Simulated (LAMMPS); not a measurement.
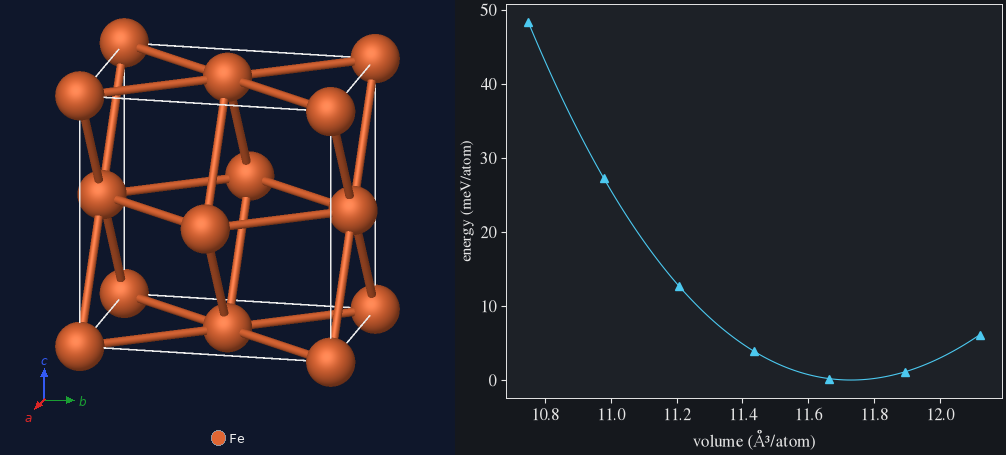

Plotted: energy against volume for Fe, space group Fmmm (No. 69). The conventional cell is drawn beside the plot.

The given structure:
```yaml
crystal:
  lattice:
    - [0.00000, 1.94174, 1.96511]
    - [1.49844, 0.00000, 1.96511]
    - [1.49844, 1.94174, 0.00000]
  atoms:
    - { symbol: Fe, position: [0.00000, 0.00000, 0.00000] }
```

How it was computed, with LAMMPS 22 Jul 2025 update 4: interatomic potential or force field; energies at scaled volumes of the given cell, shape and fractions fixed unless a setting frees them, counted from the fit's minimum, third-order Birch-Murnaghan fit.

- method: EAM
- potentials: Zhou04_create_eam

From this curve and the settings, what does the calculation give for the pressure at the same points?

The pressure falls from 17.16 GPa at volume 10.75 Å³/atom to −4.86 GPa at 12.12 Å³/atom, and changes sign near 11.73 Å³/atom.

```
volume (Å³/atom)  pressure (GPa)
           10.75           17.16
           10.98           12.38
           11.21            8.12
           11.44            4.32
           11.66            0.91
           11.89           -2.13
           12.12           -4.86
```

Note: shape and atomic fractions are frozen while scaling, which makes layered, chain and framework solids too stiff.

The LAMMPS run behind this took 0.11 s of wall time on one thread of Arm Neoverse V2. The host was shared, so the time is rough.
